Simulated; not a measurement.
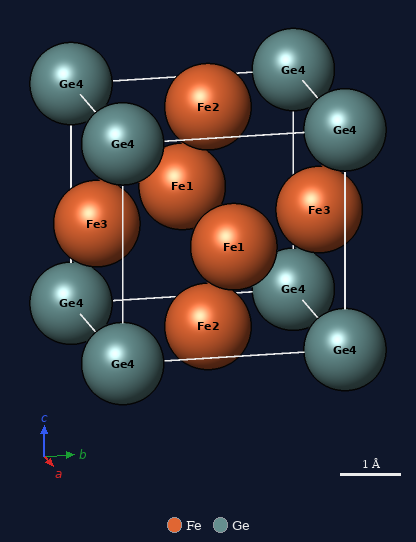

Fig. 1: The input geometry (spheres-only view of the cell of the calculation, seen slightly off an axis; atoms are numbered from 1 in the order of the input). An atom can appear more than once, as a periodic image.

**Run report: Fe₃Ge, single-point calculation**

- system: Fe₃Ge (Pm-3m, 4 atoms in the cell)
- method: DFT, PBEsol, all-electron PAW with datasets made for the crystal, scalar-relativistic, spin-polarised

The structure derives from a Materials Project entry. Its volume is 1.18 times that of the source entry. It belongs to a series of runs on one base structure; here: volume scaled by 1.18, datasets made for the crystal. Figures and captions count atoms from 1; the log counts them from 0 in places.

## Input file
```yaml
crystal:
  lattice:
    - [3.8681307176, 0.0, 0.0]
    - [0.0, 3.8681307176, 0.0]
    - [0.0, 0.0, 3.8681307176]
  atoms:
    - { symbol: Fe, position: [0.0, 0.5, 0.5], spin: 3.0 }
    - { symbol: Fe, position: [0.5, 0.5, 0.0], spin: 3.0 }
    - { symbol: Fe, position: [0.5, 0.0, 0.5], spin: 3.0 }
    - { symbol: Ge, position: [0.0, 0.0, 0.0] }
magnetization:
  spin_polarized: true
kpoints:
  mp_grid: { grid: [9, 9, 9] }
scf:
  occupations: { method: fermi_dirac, width: 0.03 }
  lower_state_search: "off"
hamiltonian:
  xc: pbesol
  pseudopotentials: { kind: all_electron, datasets: crystal }
output:
  forces: true
  stress: true
  eigenvalues: false
```

Run on 2 threads of Arm Neoverse V2, 24 GiB of memory available, shared host.

Command:
```bash
dft run input.yaml --threads 2 --pin off --max-ram 6144MiB --backend cpu --events-out ev --progress --plain --runs-dir out
```

## Output
```
settings of this run that can trade accuracy for cost: output.eigenvalues: false. Do not mix this run's numbers with those of runs without the same settings; the input reference describes each key
hamiltonian.pseudopotentials.datasets: crystal makes datasets for this crystal and solves the spheres of its atoms anew in each pass: cutoff 260.0 eV, the density's 1040.0 eV; recipe c132ddd00f5c.33, for an error of 0.50 meV an atom under PBE, 2.0 meV for the cell; an energy difference from a run of another recipe may be off by several times the error for the cell, under r2SCAN by more, where some 0.1 meV an atom stays at smaller errors; Fe in spheres of 1.355 Å, 16 of its electrons in bands; Ge in spheres of 1.376 Å, 14 of its electrons in bands
Engine: dft, aarch64-unknown-linux-gnu
Pseudopotentials: kind: all_electron
Pseudopotential: Fe, paw, valence charge 16, recommended cutoff 260 eV (normal), crystal/all_electron/pbesol/scalar/gaussian/Fe, Koelling and Harmon's equation, gaussian nucleus
Pseudopotential: Ge, paw, valence charge 14, recommended cutoff 260 eV (normal), crystal/all_electron/pbesol/scalar/gaussian/Ge, Koelling and Harmon's equation, gaussian nucleus
Functional definition: PBEsol
  exchange = pbesol_x
  correlation = pbesol_c
Crystal: 4 atoms, lattice volume = 57.877 Å³
Basis set: ecut = 260 eV, 515 PW (Γ), exchange–correlation on 48×48×48 points (8 copies of the dense FFT grid, shifted against one another)
Bands: 43, of which v1, the nominal top of the filled ones, is band 31 counted from 1 (30 counted from 0)
Symmetry: 48 space group operations
Space group: Pm-3m (ITA 221), of the structure as read, at distance tolerance 3.9e-5 Å
Magnetic group: BNS 221.92 (UNI 1594), of the structure as read, at distance tolerance 3.9e-5 Å
k-points: 35 of 729
Non-local potential: Fe, projectors of the file, l = 0: 3, l = 1: 3, l = 2: 2
Non-local potential: Ge, projectors of the file, l = 0: 1, l = 1: 1, l = 2: 2
PAW form: soft (Blöchl's): semilocal exchange-correlation on the pseudo side does not see the compensation charge
PAW one-centre angular grid: Fe, 590 points (default); XC on its mesh's 1931 points in the sphere
PAW one-centre angular grid: Ge, 590 points (default); XC on its mesh's 1911 points in the sphere
Initial density: superposition of atomic densities (chi_scale 0.1, normalization cell)
Starting moments: Σ|m| = 9 μB on 3 of 4 sites
Initial wavefunctions: pseudopotential atomic-orbital guess
Functional: x = pbesol(κ = 0.804, μ = 0.12345679012345678), c = pbesol(β = 0.046)
iter 1 solved again at ethr=3.05e-2 eV; its pass at ethr=1.00e-1 eV (dr2=1.89e1 eV) is discarded
SCF iter   1: F=—  HF=-160885.033375 eV  |F-HF|=—  |Δ(HF+E_count)|=         —  Δρ=9.61e-2 (↑9.61e-2 ↓8.49e-2)  dr2=1.89e1  dr2_m=1.08e-1  M=8.037 μB ∫|m|=8.259 μB  β_m=0.30  ethr=3.05e-2  ⟨swp⟩=2.0  Hψ=15073  notcnv=0
preconditioner: auto → Kerker (q_TF=auto, 2.760 Å⁻¹)  [metal: Δε(μ)=0.012 eV  Ē_g=13.256 eV  σ=0.030 eV  W_gap=0.10  n_scr=18 (ndim 8)  ℏωp=30.1 eV  f_vac=0.000  D(μ)=5.04/eV (n_scr^D=56)]
spin=Collinear: Kerker preconditioning applied to the charge; magnetization (m = ρ↑ − ρ↓) channel mixes plain (no charge-response kernel on spin).
iter 2 solved again at ethr=2.70e-3 eV; its pass at ethr=3.05e-2 eV (dr2=1.67e0 eV) is discarded
SCF iter   2: F=—  HF=-160882.219947 eV  |F-HF|=—  |Δ(HF+E_count)|=    2.81e0  Δρ=3.16e-2 (↑2.36e-2 ↓3.16e-2)  dr2=1.65e0  dr2_m=4.13e-2  M=7.994 μB ∫|m|=8.363 μB  β_m=0.30  ethr=2.70e-3  ⟨swp⟩=2.1  Hψ=12509  notcnv=0  defer=1
SCF iter   3: F=—  HF=-160881.884648 eV  |F-HF|=—  |Δ(HF+E_count)|=   3.35e-1  Δρ=2.80e-2 (↑2.19e-2 ↓2.80e-2)  dr2=1.41e0  dr2_m=2.35e-2  M=7.969 μB ∫|m|=8.387 μB  β_m=0.30  ethr=2.65e-3  ⟨swp⟩=2.0  Hψ=6022  notcnv=0  defer=2
SCF iter   4: F=—  HF=-160881.324105 eV  |F-HF|=—  |Δ(HF+E_count)|=   5.61e-1  Δρ=7.78e-3 (↑5.90e-3 ↓7.78e-3)  dr2=2.74e-2  dr2_m=1.61e-2  M=7.897 μB ∫|m|=8.359 μB  β_m=0.30  ethr=2.27e-3  ⟨swp⟩=2.1  Hψ=6024  notcnv=0  defer=2
SCF iter   5: F=—  HF=-160881.545269 eV  |F-HF|=—  |Δ(HF+E_count)|=   2.21e-1  Δρ=5.54e-3 (↑3.96e-3 ↓5.54e-3)  dr2=1.24e-2  dr2_m=8.91e-3  M=7.848 μB ∫|m|=8.342 μB  β_m=0.30  ethr=4.42e-5  ⟨swp⟩=3.2  Hψ=7357  notcnv=0  defer=3
SCF iter   6: F=—  HF=-160881.601699 eV  |F-HF|=—  |Δ(HF+E_count)|=   5.64e-2  Δρ=4.32e-3 (↑3.52e-3 ↓4.32e-3)  dr2=1.31e-2  dr2_m=5.30e-3  M=7.806 μB ∫|m|=8.327 μB  β_m=0.30  ethr=2.00e-5  ⟨swp⟩=3.0  Hψ=7583  notcnv=0  defer=1
SCF iter   7: F=—  HF=-160881.615382 eV  |F-HF|=—  |Δ(HF+E_count)|=   1.37e-2  Δρ=2.60e-3 (↑2.21e-3 ↓2.60e-3)  dr2=7.58e-4  dr2_m=2.98e-3  M=7.799 μB ∫|m|=8.336 μB  β_m=0.30  ethr=2.00e-5  ⟨swp⟩=2.9  Hψ=6127  notcnv=0  defer=1
SCF iter   8: F=—  HF=-160881.622497 eV  |F-HF|=—  |Δ(HF+E_count)|=   7.12e-3  Δρ=1.90e-3 (↑1.74e-3 ↓1.90e-3)  dr2=3.70e-4  dr2_m=1.73e-3  M=7.788 μB ∫|m|=8.341 μB  β_m=0.30  ethr=1.22e-6  ⟨swp⟩=3.1  Hψ=6531  notcnv=0  defer=1
Mixer restart at iter 8: flushing history
spin-set hold released at iteration 8 (site moments contracting): the magnetisation degrees of freedom join the quasi-Newton model from the next iteration; the mixer history was flushed
SCF iter   9: F=—  HF=-160881.626447 eV  |F-HF|=—  |Δ(HF+E_count)|=   3.95e-3  Δρ=1.48e-3 (↑1.28e-3 ↓1.48e-3)  dr2=2.56e-4  dr2_m=9.84e-4  M=7.782 μB ∫|m|=8.345 μB  β_m=0.65  ethr=5.96e-7  ⟨swp⟩=3.0  Hψ=5708  notcnv=0
SCF iter  10: F=—  HF=-160881.631523 eV  |F-HF|=—  |Δ(HF+E_count)|=   5.08e-3  Δρ=3.82e-4 (↑3.82e-4 ↓3.48e-4)  dr2=3.23e-4  dr2_m=1.29e-5  M=7.760 μB ∫|m|=8.357 μB  β_m=0.61  ethr=4.12e-7  ⟨swp⟩=4.0  Hψ=8062  notcnv=0
SCF iter  11: F=—  HF=-160881.636425 eV  |F-HF|=—  |Δ(HF+E_count)|=   4.90e-3  Δρ=3.53e-4 (↑2.13e-4 ↓3.53e-4)  dr2=1.62e-4  dr2_m=7.29e-6  M=7.763 μB ∫|m|=8.359 μB  β_m=0.61  ethr=4.12e-7  ⟨swp⟩=3.0  Hψ=8181  notcnv=0
SCF iter  12: F=—  HF=-160881.636475 eV  |F-HF|=—  |Δ(HF+E_count)|=   4.99e-5  Δρ=3.01e-4 (↑2.48e-4 ↓3.01e-4)  dr2=1.80e-4  dr2_m=8.43e-7  M=7.762 μB ∫|m|=8.360 μB  β_m=0.81  ethr=2.62e-7  ⟨swp⟩=2.1  Hψ=5217  notcnv=0
SCF iter  13: F=—  HF=-160881.636418 eV  |F-HF|=—  |Δ(HF+E_count)|=   5.72e-5  Δρ=1.68e-4 (↑1.41e-4 ↓1.68e-4)  dr2=5.06e-5  dr2_m=4.68e-7  M=7.759 μB ∫|m|=8.360 μB  β_m=0.74  ethr=2.62e-7  ⟨swp⟩=3.0  Hψ=6912  notcnv=0
SCF iter  14: F=—  HF=-160881.636402 eV  |F-HF|=—  |Δ(HF+E_count)|=   1.64e-5  Δρ=3.60e-5 (↑2.93e-5 ↓3.60e-5)  dr2=1.86e-6  dr2_m=6.10e-8  M=7.760 μB ∫|m|=8.360 μB  β_m=0.79  ethr=8.17e-8  ⟨swp⟩=3.0  Hψ=5636  notcnv=0
SCF iter  15: F=—  HF=-160881.636401 eV  |F-HF|=—  |Δ(HF+E_count)|=   8.66e-7  Δρ=3.71e-6 (↑3.22e-6 ↓3.71e-6)  dr2=1.44e-8  dr2_m=2.52e-9  M=7.761 μB ∫|m|=8.360 μB  β_m=0.69  ethr=3.01e-9  ⟨swp⟩=3.0  Hψ=6034  notcnv=0
SCF iter  16: F=-160881.636401 eV  HF=-160881.636401 eV  |F-HF|=9.58e-9  |Δ(HF+E_count)|=   3.00e-9  Δρ=3.93e-6 (↑2.46e-6 ↓3.93e-6)  dr2=2.43e-8  dr2_m=6.39e-10  M=7.761 μB ∫|m|=8.360 μB  ethr=2.33e-11  ⟨swp⟩=4.0  Hψ=7321  notcnv=0
SCF 1 converged in 16 iterations: F = -160881.636403 eV  dr2 = 2.43e-8
  Residual-converged pass: ⟨swp⟩=1.8  Hψ=3137  notcnv=0  max |occ|·‖R‖ = 6.6e-6 eV (tolerance 6.7e-6 eV)  dr2=2.44e-8  dr2_m=6.38e-10  dr2_onsite=4.73e-8  max |Δocc| = 3.4e-12
  greatest PAW one-centre occupation: 1.000 electrons in one spin orbital (limit 2), on the Fe atom at site 2 (counted from 0), in its partial waves of l = 0
```

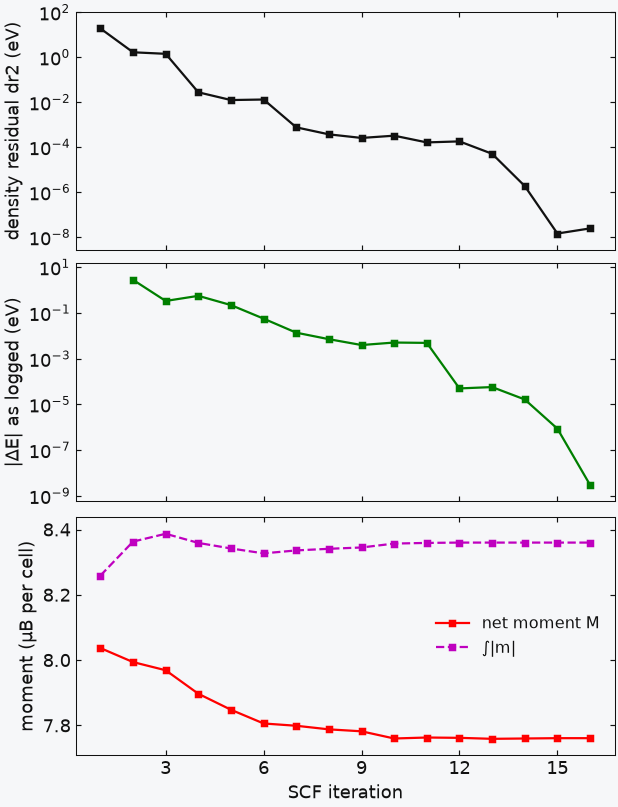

Fig. 2: Convergence of the self-consistent field: density residual dr2, size of the energy change and magnetic moment against the SCF iteration. The residual falls almost steadily, with no more than small rises. The net moment goes from 8.0 to 7.8 μB per cell.

```
SCF converged after 16 iterations
Magnetization: 7.7606 μB (34.8803 up, 27.1197 down)
Absolute magnetization: 8.3596 μB (∫|ρ↑−ρ↓|)
Spin contamination: 0.2744 ħ² per cell (⟨S²⟩ above its minimum at these occupations)
Per-site moments (μB) at R_I (Å): [(2.672806465865085, 1.1282623526340152), (2.6728064658650843, 1.1282623526340152), (2.672806465865087, 1.1282623526340152), (-0.11737173089023638, 1.1282623526340152)]
Free energy (F): -160881.636403 eV
Harris-Foulkes:  -160881.636403 eV  (|F-HF|=9.58e-9)
Internal energy: -160881.628721 eV  (E = F + TS)
E sigma→0 (E₀):  -160881.632562 eV
Entropy (-TS):   -0.007682 eV (-1.921 meV/atom)
Past the cutoff: the bands carry plane waves up to 1.75 times it, of which those up to 1.5 times it add -0.000913 eV an atom, each by itself; the spheres take 0.000276 eV an atom off the energy for waves past 1.75 times it
By the cutoff:   a pressure is off by up to 0.008 GPa (1.2 times the spheres' own share and the shells' term, over an atom's volume, and 0.004 GPa: a bound that held against runs at twice the plane waves)
Past the cutoffs: a stress includes 0.0018 GPa for waves and charges beyond them, in addition to the slope of what the spheres take
In the spheres:  the bands' charges fall short by 6.2e-7 e at most (sound up to 1e-3)
Fermi energy:    15.018007 eV
--- Per-component energies (eV) ---
  E_band       = -868.175810
  E_kinetic    = 328.177781
  E_local      = -4464.533090  (includes V_loc(G=0)·N_el)
  E_nonlocal   = -2750.149821
  E_hartree    = 2409.757775
  E_xc         = -141.692558
  E_vxc        = -184.390439  (∫ρ·V_xc dr)
  E_paw        = -166226.535606  (= ΣΔE_a)
  E_vpaw       = -16793.812308  (= ΣTr[D̂ρ^β])
  E_ewald      = -8213.656912
  E_smearing   = -0.007682  (= −TS)
  E_closure    = 18177.003710  (closes the sum)
  Σ components = -160881.636403   (vs F -160881.636403, Δ=0.00e0)
  The terms above E_closure are by the made datasets' own strengths, without shells solved beside the bands.
--- Forces (eV/Å), atoms counted from 1 ---
  atom   1  Fe    -0.00000000     0.00000000     0.00000000
  atom   2  Fe    -0.00000000     0.00000000     0.00000000
  atom   3  Fe    -0.00000000     0.00000000     0.00000000
  atom   4  Ge    -0.00000000    -0.00000000    -0.00000000
  max |Σ_I F_I| component: 2.13e-28 eV/Å
--- Stress (GPa, compression-positive) ---
      -23.986106       0.000000       0.000000
        0.000000     -23.986106       0.000000
        0.000000       0.000000     -23.986106
  P = ⅓ Tr σ = -23.9861 GPa (-239.861 kbar)
settings of this run that can trade accuracy for cost: output.eigenvalues: false. Do not mix this run's numbers with those of runs without the same settings; the input reference describes each key
```

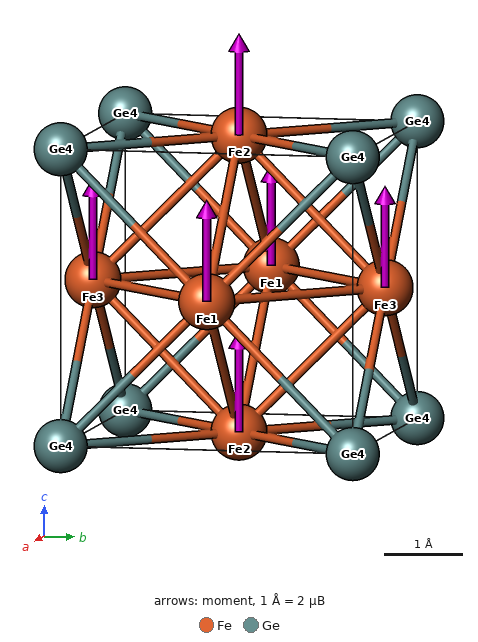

Fig. 3: Magnetic moments of the sites as pink arrows (ball-and-stick view of the cell of the calculation, seen slightly off an axis; atoms are numbered from 1 in the order of the input); small moments hardly show. The run is collinear, so the axis drawn is arbitrary. Site moments: all 3 Fe atoms (2.67 μB); Ge4 (−0.12 μB). They are counted near the atoms and needn't add up to the moment of the cell.

## Results in brief

- outcome: converged
- space group (tolerance 0.01 Å): Pm-3m (221)
- electrons in bands (core shells apart): 62
- free energy: −160881.6364 eV
- Fermi energy: 15.018 eV
- net moment of the cell: 7.76 μB
- integrated absolute moment: 8.36 μB
- pressure: −23.99 GPa
- largest force (length of the vector): under 0.001 eV/Å
- wall time: 15 s (CPU time 30 s)
- peak memory: 0.81 GiB

## Notes

The cell is under a tension of 24 GPa at this level, so it is not at its equilibrium volume.
